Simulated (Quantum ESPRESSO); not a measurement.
# Angle-resolved view of monolayer T-GeI2, part 6 of 6

Aim: the bands that angle-resolved photoemission would see on monolayer T-GeI2, and the vacuum level.

Quantum ESPRESSO 7.5; DFT, PBEsol, plane waves, ultrasoft GBRV pseudopotentials, scalar-relativistic (the session's first sound run).

So far. Step 2 (The crystal that the slab is cut from): At this level the gap is 1.77 eV on the k-mesh of the self-consistent run, which can miss the band edges.

## (9) With spin–orbit coupling

Level of this step: DFT, PBEsol, plane waves, norm-conserving PseudoDojo pseudopotentials, with spin-orbit coupling (Quantum ESPRESSO).

The bands are solved at chosen points on the fixed potential.

Input file bands.in:

```
&control
  calculation = 'bands'
  prefix = 'pes'
  outdir = './tmp'
  pseudo_dir = './pp'
  verbosity = 'high'
/
&system
  ibrav = 0
  nat = 3
  ntyp = 2
  ecutwfc = 78.0
  ecutrho = 312.0
  occupations = 'smearing'
  nbnd = 44
  smearing = 'fd'
  degauss = 0.00147
  noncolin = .true.
  lspinorb = .true.
/
&electrons
  conv_thr = 1.8e-08
  mixing_beta = 0.3
  electron_maxstep = 120
  mixing_mode = 'local-TF'
  diago_full_acc = .true.
/
ATOMIC_SPECIES
I 126.9045 I.upf
Ge 72.6300 Ge.upf
CELL_PARAMETERS angstrom
 4.130000040 0.000000000 0.000000000
 -2.065000020 3.576683280 0.000000000
 0.000000000 0.000000000 18.394999510
ATOMIC_POSITIONS crystal
I 0.333333330 0.666666670 0.595150500
Ge 0.000000000 0.000000000 0.500000000
I 0.666666670 0.333333330 0.404849500
K_POINTS crystal
61
 0.33333333 0.33333333 0.00000000 1
 0.31666667 0.31666667 0.00000000 1
 0.30000000 0.30000000 0.00000000 1
 0.28333333 0.28333333 0.00000000 1
 0.26666667 0.26666667 0.00000000 1
 0.25000000 0.25000000 0.00000000 1
 ! [... 53 more points ...]
 0.34166667 0.31666667 0.00000000 1
 0.33333333 0.33333333 0.00000000 1
```

Started as:

```
OMP_NUM_THREADS=1 mpirun -n 4 pw.x -nk 4 -in bands.in > bands.out
```

Output:

```text
[banner, memory and clock lines left out]
Program PWSCF v.7.5 starts

          URL

     Atomic positions and unit cell read from directory:
     ./tmp/pes.save/

     Message from routine setup:
     using ibrav=0 with symmetry is DISCOURAGED, use correct ibrav instead

     G-vector sticks info

     bravais-lattice index     =            0
     lattice parameter (alat)  =       7.8046  a.u.
     unit-cell volume          =    1833.6942 (a.u.)^3
     number of atoms/cell      =            3
     number of atomic types    =            2
     number of electrons       =        28.00
     number of Kohn-Sham states=           44
     kinetic-energy cutoff     =      78.0000  Ry
     charge density cutoff     =     312.0000  Ry
     Exchange-correlation= PBESOL
                           (   1   4  10   8   0   0   0)
     Non magnetic calculation with spin-orbit

     celldm(1)=   7.804569  celldm(2)=   0.000000  celldm(3)=   0.000000
     celldm(4)=   0.000000  celldm(5)=   0.000000  celldm(6)=   0.000000

     crystal axes: (cart. coord. in units of alat)
               a(1) = (   1.000000   0.000000   0.000000 )
               a(2) = (  -0.500000   0.866025   0.000000 )
               a(3) = (   0.000000   0.000000   4.453995 )

     reciprocal axes: (cart. coord. in units 2 pi/alat)
               b(1) = (  1.000000  0.577351 -0.000000 )
               b(2) = (  0.000000  1.154701  0.000000 )
               b(3) = (  0.000000 -0.000000  0.224518 )

     PseudoPot. # 1 for I  read from file:
     ./pp/I.upf
     Pseudo is Norm-conserving + core correction, Zval =  7.0
     Generated using ONCVPSP code by D. R. Hamann
     Using radial grid of 1210 points, 10 beta functions with:
                l(1) =   0
                l(2) =   0
                l(3) =   1
                l(4) =   1
                l(5) =   1
                l(6) =   1
                l(7) =   2
                l(8) =   2
                l(9) =   2
               l(10) =   2

     PseudoPot. # 2 for Ge read from file:
     ./pp/Ge.upf
     Pseudo is Norm-conserving + core correction, Zval = 14.0
     Generated using ONCVPSP code by D. R. Hamann
     Using radial grid of 1560 points, 10 beta functions with:
                l(1) =   0
                l(2) =   0
                l(3) =   1
                l(4) =   1
                l(5) =   1
                l(6) =   1
                l(7) =   2
                l(8) =   2
                l(9) =   2
               l(10) =   2

     atomic species   valence    mass     pseudopotential
     I                 7.00   126.90450     I ( 1.00)
     Ge               14.00    72.63000     Ge( 1.00)

     12 Sym. Ops., with inversion, found

                                    s                        frac. trans.

      isym =  1     identity

 cryst.   s( 1) = (     1          0          0      )
                  (     0          1          0      )
                  (     0          0          1      )

 cart.    s( 1) = (  1.0000000 -0.0000000  0.0000000 )
                  (  0.0000000  1.0000000  0.0000000 )
                  (  0.0000000  0.0000000  1.0000000 )

      isym =  2     180 deg rotation - cart. axis [1,0,0]

 cryst.   s( 2) = (     1          0          0      )
                  (    -1         -1          0      )
                  (     0          0         -1      )

 cart.    s( 2) = (  1.0000000  0.0000000  0.0000000 )
                  (  0.0000000 -1.0000000  0.0000000 )
                  (  0.0000000  0.0000000 -1.0000000 )

      isym =  3     120 deg rotation - cryst. axis [0,0,1]

 cryst.   s( 3) = (     0          1          0      )
                  (    -1         -1          0      )
                  (     0          0          1      )

 cart.    s( 3) = ( -0.5000000 -0.8660258  0.0000000 )
                  (  0.8660250 -0.5000000  0.0000000 )
                  (  0.0000000  0.0000000  1.0000000 )

      isym =  4     120 deg rotation - cryst. axis [0,0,-1]

 cryst.   s( 4) = (    -1         -1          0      )
                  (     1          0          0      )
                  (     0          0          1      )

 cart.    s( 4) = ( -0.5000000  0.8660258  0.0000000 )
                  ( -0.8660250 -0.5000000  0.0000000 )
                  (  0.0000000  0.0000000  1.0000000 )

      isym =  5     180 deg rotation - cryst. axis [0,1,0]

 cryst.   s( 5) = (    -1         -1          0      )
[...]
cart.    s( 5) = ( -0.5000000 -0.8660258  0.0000000 )
[...]
isym =  6     180 deg rotation - cryst. axis [1,1,0]

 cryst.   s( 6) = (     0          1          0      )
[...]
cart.    s( 6) = ( -0.5000000  0.8660258  0.0000000 )
[...]
isym =  7     inversion

 cryst.   s( 7) = (    -1          0          0      )
[...]
cart.    s( 7) = ( -1.0000000  0.0000000  0.0000000 )
[...]
isym =  8     inv. 180 deg rotation - cart. axis [1,0,0]

 cryst.   s( 8) = (    -1          0          0      )
[...]
cart.    s( 8) = ( -1.0000000 -0.0000000  0.0000000 )
[...]
isym =  9     inv. 120 deg rotation - cryst. axis [0,0,1]

 cryst.   s( 9) = (     0         -1          0      )
[...]
cart.    s( 9) = (  0.5000000  0.8660258  0.0000000 )
[...]
isym = 10     inv. 120 deg rotation - cryst. axis [0,0,-1]

 cryst.   s(10) = (     1          1          0      )
[...]
cart.    s(10) = (  0.5000000 -0.8660258  0.0000000 )
[...]
isym = 11     inv. 180 deg rotation - cryst. axis [0,1,0]

 cryst.   s(11) = (     1          1          0      )
                  (     0         -1          0      )
                  (     0          0          1      )

 cart.    s(11) = (  0.5000000  0.8660258  0.0000000 )
                  (  0.8660250 -0.5000000  0.0000000 )
                  (  0.0000000  0.0000000  1.0000000 )

      isym = 12     inv. 180 deg rotation - cryst. axis [1,1,0]

 cryst.   s(12) = (     0         -1          0      )
                  (    -1          0          0      )
                  (     0          0          1      )

 cart.    s(12) = (  0.5000000 -0.8660258  0.0000000 )
                  ( -0.8660250 -0.5000000  0.0000000 )
                  (  0.0000000  0.0000000  1.0000000 )

   Cartesian axes

     site n.     atom                  positions (alat units)
         1        I      tau(   1) = (  -0.0000000   0.5773500   2.6507973  )
         2        Ge     tau(   2) = (   0.0000000   0.0000000   2.2269975  )
         3        I      tau(   3) = (   0.5000000   0.2886750   1.8031976  )

[...]
k(   10) = (   0.1833333   0.3175428   0.0000000), wk =   0.0163934
        k(   11) = (   0.1666667   0.2886753   0.0000000), wk =   0.0163934
        k(   12) = (   0.1500000   0.2598077   0.0000000), wk =   0.0163934
        k(   13) = (   0.1333333   0.2309402   0.0000000), wk =   0.0163934
        k(   14) = (   0.1166667   0.2020727   0.0000000), wk =   0.0163934
        k(   15) = (   0.1000000   0.1732052   0.0000000), wk =   0.0163934
        k(   16) = (   0.0833333   0.1443376   0.0000000), wk =   0.0163934
[...]
cryst. coord.
[...]
k(   54) = (   0.3916667   0.2166667   0.0000000), wk =   0.0163934
        k(   55) = (   0.3833333   0.2333333   0.0000000), wk =   0.0163934
        k(   56) = (   0.3750000   0.2500000   0.0000000), wk =   0.0163934
        k(   57) = (   0.3666667   0.2666667   0.0000000), wk =   0.0163934
        k(   58) = (   0.3583333   0.2833333   0.0000000), wk =   0.0163934
        k(   59) = (   0.3500000   0.3000000   0.0000000), wk =   0.0163934
        k(   60) = (   0.3416667   0.3166667   0.0000000), wk =   0.0163934
        k(   61) = (   0.3333333   0.3333333   0.0000000), wk =   0.0163934

     Dense  grid:   170289 G-vectors     FFT dimensions: (  45,  45, 200)

     Dynamical RAM for                 wfc:      28.64 MB

     Dynamical RAM for     wfc (w. buffer):      28.64 MB

     Dynamical RAM for           str. fact:       5.20 MB

     Dynamical RAM for           local pot:       0.00 MB

     Dynamical RAM for          nlocal pot:      33.20 MB

     Dynamical RAM for                qrad:       7.43 MB

     Dynamical RAM for          rho,v,vnew:      68.26 MB

     Dynamical RAM for           G-vectors:      11.04 MB

     Dynamical RAM for          h,s,v(r/c):       0.35 MB

     Dynamical RAM for          <psi|beta>:       0.14 MB

     Dynamical RAM for                 psi:      57.29 MB

     Dynamical RAM for                hpsi:      57.29 MB

     Dynamical RAM for      wfcinit/wfcrot:      43.01 MB

     The potential is recalculated from file :
     ./tmp/pes.save/charge-density

     Starting wfcs are   34 randomized atomic wfcs +   10 random wfcs

     Band Structure Calculation
     Davidson diagonalization with overlap

     Computing kpt #:     1  of    16 on this pool

     Computing kpt #:     2  of    16 on this pool

     Computing kpt #:     3  of    16 on this pool

     Computing kpt #:     4  of    16 on this pool

     Computing kpt #:     5  of    16 on this pool

     Computing kpt #:     6  of    16 on this pool

     Computing kpt #:     7  of    16 on this pool

     Computing kpt #:     8  of    16 on this pool

     Computing kpt #:     9  of    16 on this pool

     Computing kpt #:    10  of    16 on this pool

     Computing kpt #:    11  of    16 on this pool

     Computing kpt #:    12  of    16 on this pool

     Computing kpt #:    13  of    16 on this pool

     Computing kpt #:    14  of    16 on this pool

     Computing kpt #:    15  of    16 on this pool

     Computing kpt #:    16  of    16 on this pool

     ethr =  6.43E-11,  avg # of iterations = 57.1

     End of band structure calculation

          k = 0.3333 0.5774 0.0000 ( 21327 PWs)   bands (ev):

   -26.2334 -26.2334 -26.2326 -26.2326 -25.6498 -25.6498 -25.6496 -25.6496
   -25.6466 -25.6466 -13.6113 -13.6113 -13.6100 -13.6100  -9.4783  -9.4783
    -5.6229  -5.6229  -5.3985  -5.3985  -5.1476  -5.1476  -3.4851  -3.4851
    -3.3249  -3.3249  -2.1112  -2.1112   1.7735   1.7735   1.7858   1.7858
     2.3795   2.3795   5.3957   5.3957   5.8340   5.8340   5.9298   5.9298
     6.0856   6.0856   6.4838   6.4838

          k = 0.3167 0.5485 0.0000 ( 21329 PWs)   bands (ev):

   -26.2334 -26.2334 -26.2326 -26.2326 -25.6499 -25.6499 -25.6495 -25.6495
   -25.6466 -25.6466 -13.6347 -13.6347 -13.5943 -13.5943  -9.4732  -9.4732
    -5.6390  -5.6390  -5.3909  -5.3909  -5.1104  -5.1104  -3.5094  -3.5094
    -3.3022  -3.3022  -2.1063  -2.1063   1.6917   1.6917   1.8614   1.8614
     2.3704   2.3704   5.3041   5.3041   5.6406   5.6406   5.9825   5.9825
     6.1096   6.1096   6.5513   6.5513

          k = 0.3000 0.5196 0.0000 ( 21339 PWs)   bands (ev):

   -26.2334 -26.2334 -26.2326 -26.2326 -25.6501 -25.6501 -25.6494 -25.6494
   -25.6466 -25.6466 -13.6703 -13.6703 -13.5832 -13.5832  -9.4561  -9.4561
    -5.6715  -5.6715  -5.3629  -5.3629  -5.0200  -5.0200  -3.5646  -3.5646
    -3.2505  -3.2505  -2.0899  -2.0899   1.5963   1.5963   1.9394   1.9394
     2.3466   2.3466   5.1586   5.1586   5.3732   5.3732   5.8614   5.8614
     6.1269   6.1269   6.6119   6.6119

          k = 0.2833 0.4907 0.0000 ( 21343 PWs)   bands (ev):

   -26.2335 -26.2335 -26.2325 -26.2325 -25.6502 -25.6502 -25.6492 -25.6492
[...]
6.1058   6.1058   6.6043   6.6043

          k = 0.2667 0.4619 0.0000 ( 21339 PWs)   bands (ev):

[...]
6.0109   6.0109   6.5597   6.5597

          k = 0.2500 0.4330 0.0000 ( 21351 PWs)   bands (ev):

[...]
5.8418   5.8418   6.3575   6.3575

          k = 0.2333 0.4041 0.0000 ( 21327 PWs)   bands (ev):

[...]
5.6373   5.6373   6.1670   6.1670

          k = 0.2167 0.3753 0.0000 ( 21327 PWs)   bands (ev):

[...]
5.4258   5.4258   6.0037   6.0037

          k = 0.2000 0.3464 0.0000 ( 21299 PWs)   bands (ev):

[...]
5.2223   5.2223   5.8604   5.8604

          k = 0.1833 0.3175 0.0000 ( 21321 PWs)   bands (ev):

[...]
5.0373   5.0373   5.7224   5.7224

          k = 0.1667 0.2887 0.0000 ( 21329 PWs)   bands (ev):

[...]
4.9087   4.9087   5.5795   5.5795

          k = 0.1500 0.2598 0.0000 ( 21327 PWs)   bands (ev):

[...]
4.9610   4.9610   5.4341   5.4341

          k = 0.1333 0.2309 0.0000 ( 21321 PWs)   bands (ev):

[...]
5.0272   5.0272   5.3027   5.3027

          k = 0.1167 0.2021 0.0000 ( 21319 PWs)   bands (ev):

[...]
5.0273   5.0273   5.2379   5.2379

          k = 0.1000 0.1732 0.0000 ( 21309 PWs)   bands (ev):

[...]
4.9335   4.9335   5.2551   5.2551

          k = 0.0833 0.1443 0.0000 ( 21265 PWs)   bands (ev):

[...]
4.8433   4.8433   5.2689   5.2689

[...]
k = 0.3917 0.4763 0.0000 ( 21349 PWs)   bands (ev):

[...]
6.1051   6.1051   6.5812   6.5812

          k = 0.3833 0.4907 0.0000 ( 21361 PWs)   bands (ev):

[...]
6.1205   6.1205   6.6075   6.6075

          k = 0.3750 0.5052 0.0000 ( 21373 PWs)   bands (ev):

[...]
6.1348   6.1348   6.6162   6.6162

          k = 0.3667 0.5196 0.0000 ( 21359 PWs)   bands (ev):

[...]
6.1453   6.1453   6.6075   6.6075

          k = 0.3583 0.5340 0.0000 ( 21345 PWs)   bands (ev):

[...]
6.1474   6.1474   6.5846   6.5846

          k = 0.3500 0.5485 0.0000 ( 21339 PWs)   bands (ev):

[...]
6.1335   6.1335   6.5514   6.5514

          k = 0.3417 0.5629 0.0000 ( 21349 PWs)   bands (ev):

[...]
-5.6281  -5.6281  -5.3960  -5.3960  -5.1378  -5.1378  -3.4907  -3.4907
    -3.3197  -3.3197  -2.1103  -2.1103   1.7396   1.7396   1.8181   1.8181
     2.3767   2.3767   5.3487   5.3487   5.8048   5.8048   5.9491   5.9491
     6.1023   6.1023   6.5046   6.5046

          k = 0.3333 0.5774 0.0000 ( 21327 PWs)   bands (ev):

   -26.2334 -26.2334 -26.2326 -26.2326 -25.6498 -25.6498 -25.6496 -25.6496
   -25.6466 -25.6466 -13.6113 -13.6113 -13.6100 -13.6100  -9.4783  -9.4783
    -5.6229  -5.6229  -5.3985  -5.3985  -5.1476  -5.1476  -3.4851  -3.4851
    -3.3249  -3.3249  -2.1112  -2.1112   1.7735   1.7735   1.7858   1.7858
     2.3795   2.3795   5.3957   5.3957   5.8340   5.8340   5.9298   5.9298
     6.0856   6.0856   6.4838   6.4838

     XML data file, pseudopotentials, collected wavefunctions

                                        0.00s GPU  (     920 calls)
```

Run time: 9.4 min. Hardware: 4 MPI ranks of Arm Neoverse V1, shared host; 38 min of CPU time.

This step gave:

| Property | Result |
| --- | --- |
| gap on the path | 1.965 eV |
| least direct gap on the path | 2.345 eV |
| valence top on path | 0.0221 eV |

The electronic bands at the labelled points (eV, zero at the valence-band maximum; v1 is the highest filled band, c1 the lowest empty one):

| point | v4 | v3 | v2 | v1 | c1 | c2 | c3 | c4 |
| --- | --- | --- | --- | --- | --- | --- | --- | --- |
| K | -1.70 | -1.70 | -0.49 | -0.49 | 3.40 | 3.40 | 3.41 | 3.41 |
| Γ | -0.65 | -0.65 | -0.45 | -0.45 | 1.99 | 1.99 | 2.52 | 2.52 |
| M | -1.24 | -1.24 | -0.94 | -0.94 | 2.70 | 2.70 | 3.43 | 3.43 |
| K | -1.70 | -1.70 | -0.49 | -0.49 | 3.40 | 3.40 | 3.41 | 3.41 |

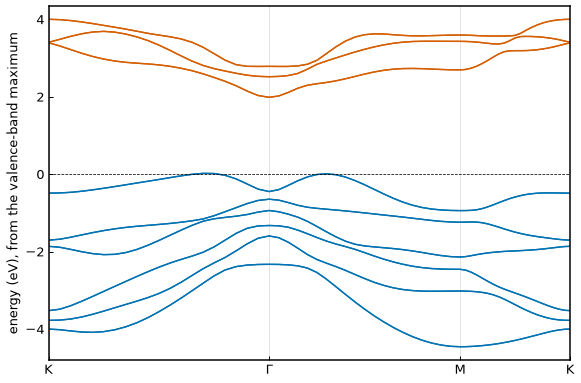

Electronic bands along the path; lines of filled and empty bands in two colours.

The path shows an indirect gap of 1.97 eV (valence top between K and Γ, conduction bottom at Γ). The least direct gap is 2.35 eV.

## (10) Results

| Quantity | Value |
| --- | --- |
| ionisation potential | 5.62 eV |
| electron affinity (Kohn–Sham) | 3.56 eV |

**Reading.** The valence top of monolayer T-GeI2 lies 5.62 eV below the vacuum and the lowest empty level 3.56 eV without spin–orbit coupling (5.53 and 3.57 eV with it). The gap on the path is indirect, from a point between K and Γ to Γ; with spin–orbit coupling it is indirect, from a point between K and Γ to Γ, 1.96 eV. The scalar-relativistic gap is 0.33 eV wider than in the crystal as given, the usual direction, since the bands that disperse along the stacking narrow in few sheets; relaxation of the sheet may add to it. The in-plane lattice is the parent's, not this functional's own, and band edges are sensitive to such strain. Where the k-mesh misses a band edge that the path finds, ionisation potential and affinity are moved to the path's edges (steps: bands potential and soc potential). The affinity uses the Kohn–Sham gap, which is too small, so the true affinity is lower and the true ionisation potential usually higher.

[Logs are printed without paths, hosts, clocks, repeated set-up lines and the standing remarks that a program may print on its own settings, such as how far it seeks lower states.]

[Hosts, paths, dates, database ids (printed as entryN), source tags and the programs' standing remarks are cut or masked in the printed files.]

[Maps of the electrostatic potential energy from the unnamed code leave out the sawtooth potential of an applied field or a dipole correction, so their vacuum need not be flat; work functions include it.]
